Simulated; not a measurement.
# Phonon-limited resistivity of LaC2 (I4/mmm)

Aim: how strongly do electrons couple to phonons in LaC2 (I4/mmm), and what resistivity does that give?

Calculated with an electronic-structure code; DFT PBEsol, scalar-relativistic, plane waves, PAW; PAW set soft_1.

## Step 1: The starting structure

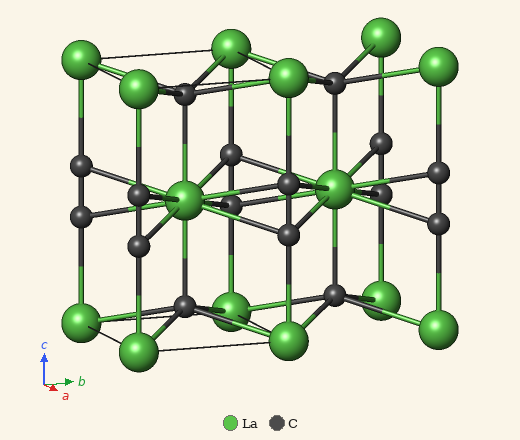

Start, viewed slightly off an axis; lanthanum green, carbon dark grey. 1×2×1 cells are drawn. This picture shows the conventional cell, with its axes. Some periodic images of atoms are drawn too.

Structure file:

```cif
data_structure
_symmetry_space_group_name_H-M 'P 1'
_symmetry_Int_Tables_number 1
_cell_length_a 4.3053
_cell_length_b 4.3053
_cell_length_c 4.3053
_cell_angle_alpha 125.629
_cell_angle_beta 125.629
_cell_angle_gamma 80.499
_cell_volume 50.86
loop_
_atom_site_label
_atom_site_type_symbol
_atom_site_fract_x
_atom_site_fract_y
_atom_site_fract_z
_atom_site_occupancy
La1 La 0.00000 0.00000 0.00000 1
C2 C 0.40300 0.40300 0.00000 1
C3 C 0.59700 0.59700 0.00000 1
```

## Step 2: Rough relaxation

Large forces or a large pressure at the start call for a first relaxation with loose thresholds.

File input.yaml:

```yaml
crystal:
  lattice:
    - [-1.967, 1.967, 3.286]
    - [1.967, -1.967, 3.286]
    - [1.967, 1.967, -3.286]
  atoms:
    - { symbol: La, position: [0.0, 0.0, 0.0] }
    - { symbol: C, position: [0.403, 0.403, 0.0] }
    - { symbol: C, position: [0.597, 0.597, 0.0] }
kpoints:
  mp_grid: { grid: [8, 8, 8] }
hamiltonian:
  xc: pbesol
  pseudopotentials: { kind: paw, paw: { folder: soft_1 }, xc_functional: pbe }
scf:
  occupations: { method: gaussian, width: 0.1 }
output:
  forces: true
  stress: true
  eigenvalues: true
relax:
  adjacent_minimum: "off"
  f_tol: 0.05
  max_steps: 80
  cell: { stress_tol: 0.5 }
```

Started as:

```
dft run input.yaml --threads 16 --pin off --max-ram 92160MiB --backend cuda --events-out ev --progress --plain --runs-dir out --max-vram 78GiB
```

Numbers of over 12 decimals in the logs are rounded to 6 here.

What it wrote:

```text
The last accepted step is kept in <dir> (removed where the run ends without a failure and the disk answers)
Engine: dft, aarch64-unknown-linux-gnu
Pseudopotentials: kind: paw
Pseudopotential: La, paw, valence charge 11, recommended cutoff 420 eV (normal), soft_1/La.paw
Pseudopotential: C, paw, valence charge 4, recommended cutoff 420 eV (normal), soft_1/C.paw
Functional definition: PBEsol
  exchange = pbesol_x
  correlation = pbesol_c
[...]
Crystal: 3 atoms, lattice volume = 50.855 Å³
Basis set: ecut = 420 eV, 1007 PW (Γ), exchange–correlation on 60×60×60 points (8 copies of the dense FFT grid, shifted against one another)
Bands: 14, of which v1, the nominal top of the filled ones, is band 10 counted from 1 (9 counted from 0)
Symmetry: 16 space group operations
Space group: I4/mmm (ITA 139), of the structure as read, at distance tolerance 3.7e-5 Å
k-points: 59 of 512
Non-local potential: La, projectors of the file, l = 0: 3, l = 1: 2, l = 2: 2, l = 3: 3
Non-local potential: C, projectors of the file, l = 0: 2, l = 1: 2, l = 2: 1
PAW form: soft (Blöchl's): semilocal exchange-correlation on the pseudo side does not see the compensation charge
PAW frozen core: La, regenerated for the run's functional, and the local potential with it (the file was generated under x = pbe(κ = 0.804, μ = 0.219515), c = pbe(β = 0.066725))
PAW frozen core: C, regenerated for the run's functional, and the local potential with it (the file was generated under x = pbe(κ = 0.804, μ = 0.219515), c = pbe(β = 0.066725))
PAW one-centre angular grid: La, 590 points (default); XC on 64 Gauss nodes
PAW one-centre angular grid: C, 110 points (default); XC on 64 Gauss nodes
Initial density: superposition of atomic densities (chi_scale 0.1, normalization cell, long waves kept (reshape's long-wave potential 0.00 eV rms))
Initial wavefunctions: pseudopotential atomic-orbital guess
[...]
Functional: x = pbesol(κ = 0.804, μ = 0.123457), c = pbesol(β = 0.046)
SCF iter   1: F=—  HF=-6655.999168 eV  |F-HF|=—  |Δ(HF+E_count)|=         —  Δρ=7.12e-2  dr2=2.51e0  ethr=3.10e-3  ⟨swp⟩=4.0  Hψ=3752  notcnv=0
preconditioner: auto → Kerker (q_TF=auto, 2.315 Å⁻¹)  [metal: Δε(μ)=0.067 eV  Ē_g=11.802 eV  σ=0.100 eV  W_gap=0.37  n_scr=14 (ndim 8)  ℏωp=21.5 eV  f_vac=0.000  D(μ)=0.79/eV (n_scr^D=0)]
SCF iter   2: F=—  HF=-6655.391244 eV  |F-HF|=—  |Δ(HF+E_count)|=   6.08e-1  Δρ=3.57e-2  dr2=5.32e-1  ethr=3.10e-3  ⟨swp⟩=2.2  Hψ=1897  notcnv=0
[...]
SCF iter   7: F=-6655.218121 eV  HF=-6655.218121 eV  |F-HF|=7.61e-9  |Δ(HF+E_count)|=   2.73e-7  Δρ=1.13e-5  dr2=6.36e-8  ethr=5.26e-10  ⟨swp⟩=5.6  Hψ=5771  notcnv=0
SCF 1 converged in 7 iterations: F = -6655.218121 eV  dr2 = 6.36e-8
  greatest PAW one-centre occupation: 0.971 electrons in one spin orbital (limit 2), on the La atom at site 0 (counted from 0), in its partial waves of l = 0
relax step   1: F+E_penalty+E_count = -6655.21812066 eV  Δ(F+E_penalty+E_count) = +0.000e0 eV  max|allowed force component| = 1.264e0 eV/Å  Δτ_max = 0.0000 Å  P = -1.155 GPa  Ω = 50.855 Å³  (7 SCF iters, dr2 threshold 1.00e-7 eV, accepted)
[...]
Crystal: 3 atoms, lattice volume = 45.934 Å³
Basis set: ecut = 420 eV, 903 PW (Γ), exchange–correlation on 60×60×60 points (8 copies of the dense FFT grid, shifted against one another)
[...]
iter 1 solved again at ethr=1.51e-4 eV; its pass at ethr=3.10e-3 eV (dr2=2.88e-2 eV) is discarded
SCF iter   1: F=—  HF=-6655.160197 eV  |F-HF|=—  |Δ(HF+E_count)|=         —  Δρ=7.44e-3  dr2=2.87e-2  ethr=1.51e-4  ⟨swp⟩=2.0  Hψ=7709  notcnv=0
preconditioner: auto → Kerker (q_TF=auto, 2.355 Å⁻¹)  [metal: Δε(μ)=0.091 eV  Ē_g=11.584 eV  σ=0.100 eV  W_gap=0.42  n_scr=14 (ndim 8)  ℏωp=22.6 eV  f_vac=0.000  D(μ)=0.68/eV (n_scr^D=0)]
SCF iter   2: F=—  HF=-6655.153708 eV  |F-HF|=—  |Δ(HF+E_count)|=   6.49e-3  Δρ=3.74e-3  dr2=6.51e-3  ethr=1.51e-4  ⟨swp⟩=2.7  Hψ=1176  notcnv=0
[...]
SCF iter   6: F=-6655.152054 eV  HF=-6655.152054 eV  |F-HF|=4.30e-9  |Δ(HF+E_count)|=   1.69e-7  Δρ=5.88e-6  dr2=1.36e-8  ethr=1.58e-9  ⟨swp⟩=6.1  Hψ=5094  notcnv=0
SCF 2 converged in 6 iterations: F = -6655.152054 eV  dr2 = 1.36e-8
relax step   2: F+E_penalty+E_count = -6655.15205358 eV  Δ(F+E_penalty+E_count) = +6.607e-2 eV  max|allowed force component| = 8.443e-2 eV/Å  Δτ_max = 0.0262 Å  P = +9.283 GPa  Ω = 45.934 Å³  energy of the carried Pulay correction = +4.290e-3 eV  (6 SCF iters, dr2 threshold 3.00e-7 eV, rejected (line search))
[...]
Crystal: 3 atoms, lattice volume = 49.587 Å³
[...]
iter 1 solved again at ethr=1.92e-4 eV; its pass at ethr=3.10e-3 eV (dr2=3.66e-2 eV) is discarded
[...]
SCF iter   7: F=-6655.242895 eV  HF=-6655.242895 eV  |F-HF|=9.19e-11  |Δ(HF+E_count)|=   1.65e-8  Δρ=1.06e-6  dr2=5.33e-10  ethr=1.58e-11  ⟨swp⟩=7.2  Hψ=6054  notcnv=0
the search or the solves at the SCF's close seem to have found levels that the self-consistency loop had missed (the run counts 1). By its estimate they hold under 1e-12 electrons; where the run keeps them, the occupations were computed again with them
SCF 3 converged in 7 iterations: F = -6655.242895 eV  dr2 = 5.33e-10
relax step   3: F+E_penalty+E_count = -6655.24289450 eV  Δ(F+E_penalty+E_count) = -2.477e-2 eV  max|allowed force component| = 1.229e-1 eV/Å  Δτ_max = 0.0122 Å  P = -0.126 GPa  Ω = 49.587 Å³  energy of the carried Pulay correction = +1.065e-3 eV  (7 SCF iters, accepted)
[...]
relax step   4: F+E_penalty+E_count = -6655.24324091 eV  Δ(F+E_penalty+E_count) = -3.464e-4 eV  max|allowed force component| = 8.941e-3 eV/Å  Δτ_max = 0.0014 Å  P = +0.021 GPa  Ω = 49.454 Å³  energy of the carried Pulay correction = +1.179e-3 eV  (4 SCF iters, dr2 threshold 3.00e-7 eV, accepted)
[...]
iter 1 solved again at ethr=9.17e-8 eV; its pass at ethr=3.10e-3 eV (dr2=1.74e-5 eV) is discarded
SCF iter   1: F=—  HF=-6655.242244 eV  |F-HF|=—  |Δ(HF+E_count)|=         —  Δρ=5.78e-5  dr2=2.21e-7  ethr=9.17e-8  ⟨swp⟩=3.7  Hψ=6636  notcnv=0
[...]
SCF iter   2: F=—  HF=-6655.242218 eV  |F-HF|=—  |Δ(HF+E_count)|=   2.63e-5  Δρ=3.07e-5  dr2=6.41e-8  ethr=1.16e-9  ⟨swp⟩=2.2  Hψ=1104  notcnv=0
SCF iter   3: F=-6655.242218 eV  HF=-6655.242218 eV  |F-HF|=6.80e-10  |Δ(HF+E_count)|=   1.88e-7  Δρ=2.57e-6  dr2=2.65e-9  ethr=1.58e-11  ⟨swp⟩=4.2  Hψ=4300  notcnv=0
SCF 5 converged in 3 iterations: F = -6655.242218 eV  dr2 = 2.65e-9
relax step   5: F+E_penalty+E_count = -6655.24221808 eV  Δ(F+E_penalty+E_count) = +1.023e-3 eV  max|allowed force component| = 1.003e-2 eV/Å  Δτ_max = 0.0000 Å  P = -0.013 GPa  Ω = 49.454 Å³  stress off target by 2.11e-2 GPa  SCF on the basis re-selected at this cell (its energy is not comparable with the rows above)  (3 SCF iters)
basis re-selected at this cell: Δ(F+E_penalty+E_count) = +1.023e-3 eV, ΔP = -0.035 GPa vs the last step (what re-selecting the basis moved, of the pressure what is left beyond the Pulay correction that the steps carried, after the strain that the cell walked since its last selection, with what the two solves' SCF thresholds leave and, on support functions, any second-order correction that the steps lacked; it is no m [...]
SCF converged after 3 iterations
Free energy (F): -6655.242218 eV
Harris-Foulkes:  -6655.242218 eV  (|F-HF|=6.80e-10)
Internal energy: -6655.238135 eV  (E = F + TS)
E sigma→0 (E₀):  -6655.240177 eV
Entropy (-TS):   -0.004083 eV (-1.361 meV/atom)
Fermi energy:    10.556990 eV
--- Per-component energies (eV) ---
  E_band       = -23.173308
  E_kinetic    = 354.465141
  E_local      = -469.519196  (includes V_loc(G=0)·N_el)
  E_nonlocal   = 138.264468
  E_hartree    = 151.084034
  E_xc         = -234.015564
  E_vxc        = -258.530259  (∫ρ·V_xc dr)
  E_paw        = -5520.912403  (= ΣΔE_a)
  E_vpaw       = -90.020849  (= ΣTr[D̂ρ^β])
  E_aug_tail   = 0.000031  (compensation charges beyond the density's cutoff)
  E_ewald      = -1074.815883
  E_core_change = 0.211237  (= ΣΔE_core)
  E_smearing   = -0.004083  (= −TS)
  E_closure    = -0.000000  (closes the sum)
  Σ components = -6655.242218   (vs F -6655.242218, Δ=0.00e0)
--- Forces (eV/Å), atoms counted from 1 ---
  atom   1  La    -0.00000000    -0.00000000     0.00000000
  atom   2  C      0.00000000    -0.00000000    -0.01003362
  atom   3  C      0.00000000    -0.00000000     0.01003362
  max |Σ_I F_I| component: 4.86e-17 eV/Å
--- Stress (GPa, compression-positive) ---
       -0.009533       0.000000      -0.000000
        0.000000      -0.009533       0.000000
        0.000000       0.000000      -0.021106
  P = ⅓ Tr σ = -0.0134 GPa (-0.134 kbar)
--- Band table (eV; the first three rows and the last of 59) ---
  k-point 0: bands = [... 6 lower, 5.7447, 7.4366, 7.4366, 10.4617, 10.4617, 11.1260, 12.5825, 13.2490]
  k-point 1: bands = [... 6 lower, 5.7665, 6.7461, 7.3767, 9.9463, 11.1006, 11.6964, 12.8370, 13.1763]
  k-point 2: bands = [... 6 lower, 5.7033, 6.5831, 7.3799, 9.0906, 12.2853, 12.6012, 13.0063, 13.1132]
  k-point 58: bands = [... 6 lower, 7.2657, 7.2657, 7.9566, 9.8352, 13.0124, 13.0464, 13.0736, 13.0736]
--- Relaxed structure (4 steps of the walk, 3 accepted, 1 SCFs on fresh bases) ---
  F+E_penalty+E_count = -6655.24221808 eV   max|allowed force component| = 1.003e-2 eV/Å   (the final SCF, on the basis selected at the relaxed cell)
  cell:  # Å, volume = 49.4537 Å³
    - [-1.946142, 1.946142, 3.264298]
    - [1.946142, -1.946142, 3.264298]
    - [1.946142, 1.946142, -3.264298]
  atoms:
    - { symbol: La, position: [0, 0, 0] }
    - { symbol: C, position: [0.400932, 0.400932, 0] }
    - { symbol: C, position: [0.599068, 0.599068, 0] }
```

Wall time 3.2 s (1 × NVIDIA GB200 with 16 threads of Arm Neoverse V2, shared host); peak memory 1.1 GiB; 8.2 s of CPU time.

Relaxation path:

```tsv
step	energy less that of the first step (eV)	largest force component (eV/Å)	pressure (GPa)	volume (Å³)
1	0.0000	1.2641	-1.16	50.86
2	0.0661	0.0844	9.28	45.93
3	-0.0248	0.1229	-0.13	49.59
4	-0.0251	0.0089	0.02	49.45
5*	-0.0241	0.0100	-0.01	49.45
```

Relaxation steps marked * repeat the geometry before them on a plane-wave basis chosen anew for their cell, so energy and pressure can jump there. Relaxation step 2 was tried and not accepted.

The run keeps the 16 symmetry operations that it works with, so distortions that break them were not tested.

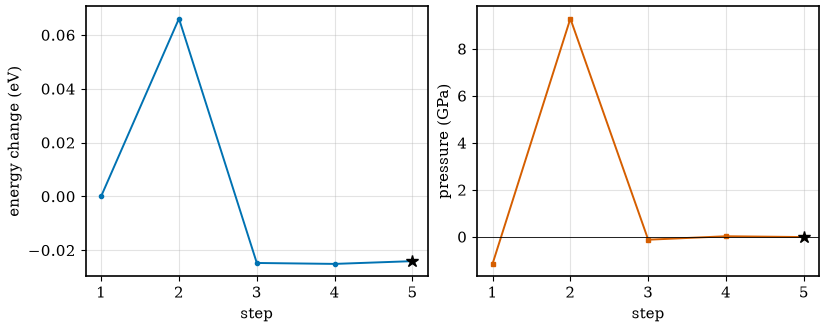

Energy and pressure along the relaxation. Stars mark steps on a basis chosen anew.

```tsv
conventional cell, symmetrised	before	after	change
a (Å)	3.934	3.892	-1.1 %
b (Å)	3.934	3.892	-1.1 %
c (Å)	6.572	6.529	-0.7 %
volume (Å³/atom)	16.95	16.48	-2.8 %
```

The atoms that moved most (Å, as changes of fractional coordinates times the final cell):

```tsv
atom	dx	dy	dz	length
C2	0.000	0.000	-0.014	0.014
C3	0.000	0.000	0.014	0.014
```

The relaxed structure:

```xyz
3
Lattice="-1.9461 1.9461 3.2643 1.9461 -1.9461 3.2643 1.9461 1.9461 -3.2643" Properties=species:S:1:pos:R:3 pbc="T T T"
La    0.0000    0.0000    0.0000
C     0.0000    0.0000    2.6175
C     0.0000    0.0000    3.9111
```

This step gave:

```
pressure          : -0.01339 GPa
volume per atom   : 16.48 Å³/atom
metallic on mesh  : yes
gap on the k-mesh : 0 eV
```

The largest force is now 0.010 eV/Å and the largest stress component 0.021 GPa.

## Step 3: Relaxing cell and atoms

The structure is brought to rest under this functional.

input.yaml, the sections that differ from step 2:

```yaml
crystal:
  lattice:
    - [-1.9461424762, 1.9461424762, 3.264297552]
    - [1.9461424762, -1.9461424762, 3.264297552]
    - [1.9461424762, 1.9461424762, -3.264297552]
  atoms:
    - { symbol: La, position: [0.0, 0.0, 0.0] }
    - { symbol: C, position: [0.4009319873, 0.4009319873, 0.0] }
    - { symbol: C, position: [0.5990680127, 0.5990680127, 0.0] }
kpoints:
  mp_grid: { grid: [10, 10, 10] }
relax:
  adjacent_minimum: "off"
  f_tol: 0.005
  max_steps: 80
  cell: { stress_tol: 0.05 }
# hamiltonian, scf, output: as in step 2
```

What it wrote:

```text
[the first part of the log is left out]
  E_paw        = -5520.933057  (= ΣΔE_a)
  E_vpaw       = -90.044533  (= ΣTr[D̂ρ^β])
  E_aug_tail   = 0.000031  (compensation charges beyond the density's cutoff)
  E_ewald      = -1075.011888
  E_core_change = 0.211237  (= ΣΔE_core)
  E_smearing   = -0.006465  (= −TS)
  E_closure    = -0.000000  (closes the sum)
  Σ components = -6655.236668   (vs F -6655.236668, Δ=0.00e0)
--- Forces (eV/Å), atoms counted from 1 ---
  atom   1  La     0.00000000     0.00000000     0.00000000
[...]
0.000000       0.003716       0.000000
        0.000000       0.000000      -0.000431
  P = ⅓ Tr σ = 0.0023 GPa (0.023 kbar)
--- Band table (eV; the first three rows and the last of 102) ---
[...]
--- Relaxed structure (4 steps of the walk, 3 accepted, 1 SCFs on fresh bases) ---
[...]
cell:  # Å, volume = 49.4300 Å³
    - [-1.945109, 1.945109, 3.266199]
    - [1.945109, -1.945109, 3.266199]
    - [1.945109, 1.945109, -3.266199]
  atoms:
    - { symbol: La, position: [0, 0, 0] }
    - { symbol: C, position: [0.400966, 0.400966, 0] }
    - { symbol: C, position: [0.599034, 0.599034, 0] }
```

Wall time 3.7 s (1 × NVIDIA GB200 with 16 threads); peak memory 1.1 GiB; 13 s of CPU time.

Little changed from the start: no atom moved by 0.005 Å and no cell edge by 0.1 %.

This step gave:

* pressure: 0.002334 GPa

The largest force is now 0.0018 eV/Å and the largest stress component 0.0037 GPa.

## Step 4: Relaxing tightly for phonons

Residual forces and stress shift phonon frequencies, so the cell is relaxed again, with tight thresholds and the mesh and smearing of this input.

input.yaml, the sections that differ from step 3:

```yaml
crystal:
  lattice:
    - [-1.9451085427, 1.9451085427, 3.2661985175]
    - [1.9451085427, -1.9451085427, 3.2661985175]
    - [1.9451085427, 1.9451085427, -3.2661985175]
  atoms:
    - { symbol: La, position: [0.0, 0.0, 0.0] }
    - { symbol: C, position: [0.4009655877, 0.4009655877, 0.0] }
    - { symbol: C, position: [0.5990344123, 0.5990344123, 0.0] }
kpoints:
  mp_grid: { grid: [9, 9, 9] }
scf:
  occupations: { method: methfessel_paxton, width: 0.2 }
relax:
  adjacent_minimum: "off"
  f_tol: 0.001
  max_steps: 60
  cell: { stress_tol: 0.01 }
# hamiltonian, output: as in step 3
```

What it wrote:

```text
[the first part of the log is left out]
  E_paw        = -5520.911743  (= ΣΔE_a)
  E_vpaw       = -90.018939  (= ΣTr[D̂ρ^β])
  E_aug_tail   = 0.000031  (compensation charges beyond the density's cutoff)
  E_ewald      = -1074.822776
  E_core_change = 0.211237  (= ΣΔE_core)
  E_smearing   = -0.001947  (= −TS)
  E_closure    = 0.000000  (closes the sum)
  Σ components = -6655.230490   (vs F -6655.230490, Δ=0.00e0)
--- Forces (eV/Å), atoms counted from 1 ---
  atom   1  La    -0.00000000    -0.00000000     0.00000000
[...]
0.000000       0.005239       0.000000
       -0.000000       0.000000      -0.007394
  P = ⅓ Tr σ = 0.0010 GPa (0.010 kbar)
--- Band table (eV; the first three rows and the last of 75) ---
[...]
--- Relaxed structure (5 steps of the walk, 4 accepted, 1 SCFs on fresh bases) ---
[...]
cell:  # Å, volume = 49.4508 Å³
    - [-1.945922, 1.945922, 3.264841]
    - [1.945922, -1.945922, 3.264841]
    - [1.945922, 1.945922, -3.264841]
  atoms:
    - { symbol: La, position: [0, 0, 0] }
    - { symbol: C, position: [0.400956, 0.400956, 0] }
    - { symbol: C, position: [0.599044, 0.599044, 0] }
```

Elapsed: 3.6 s, on 1 × NVIDIA GB200 with 16 threads; peak memory 1.1 GiB; 11 s of CPU time.

Little changed from the start: no atom moved by 0.005 Å and no cell edge by 0.1 %.

Numbers from this step:

```yaml
pressure: 0.001028 GPa
```

The largest force is now 5.5e-5 eV/Å and the largest stress component 0.0074 GPa, small enough for phonons.

(Part 1 of 3 ends here.)

[Logs are printed without paths, hosts, clocks, repeated set-up lines and the standing remarks that a program may print on its own settings, such as how far it seeks lower states.]

[Hosts, paths, dates, database ids (printed as entryN), source tags and the programs' standing remarks are cut or masked in the printed files.]
